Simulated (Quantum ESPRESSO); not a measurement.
# Neighbours in Sr₂RuO₄, shell by shell

Sr₂RuO₄ in the tetragonal space group I4/mmm, a = 3.878 Å and c = 12.901 Å. This is the relaxed structure, by PBE in Quantum ESPRESSO.

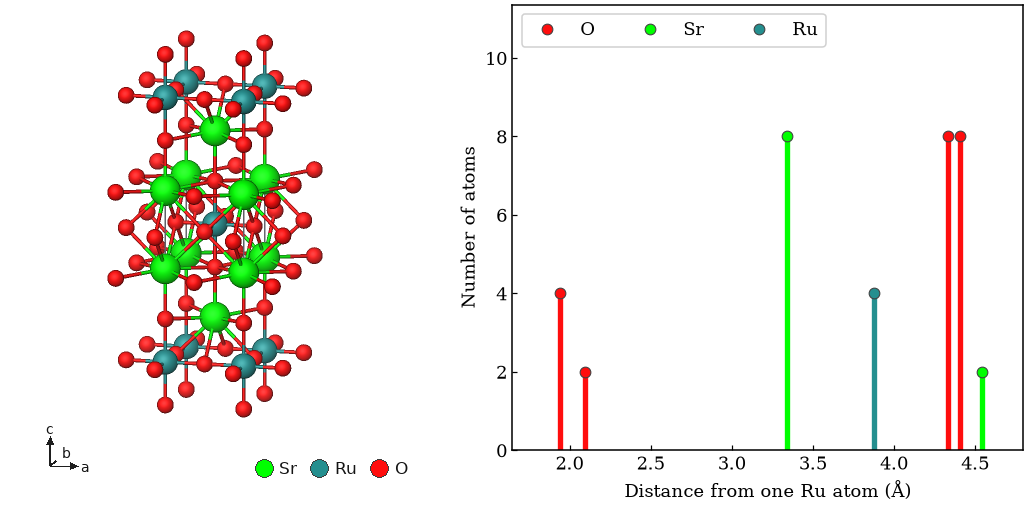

Counting outward from one Ru, the atoms come in shells: 4 O at 1.94 Å, 2 O at 2.10 Å, 8 Sr at 3.34 Å and 4 Ru at 3.88 Å. A pair distribution function has its peaks at these distances, each broadened by the atoms' motion. The nearest other Ru atoms lie 3.88 Å away, 2.00 times as far as the first shell.

```
distance (Å)  element  atoms
       1.939        O      4
       2.098        O      2
       3.340       Sr      8
       3.878       Ru      4
       4.335        O      8
       4.409        O      8
       4.543       Sr      2
```

The run (Quantum ESPRESSO's pw.x, cell relaxation, PBE, Sr2RuO4, 7 atoms, k-mesh 10×10×10, cutoff 612.3 eV) took 20 min on 4 MPI ranks of Arm Neoverse V1, shared host.

[This study's Quantum ESPRESSO runs used version 7.5.]
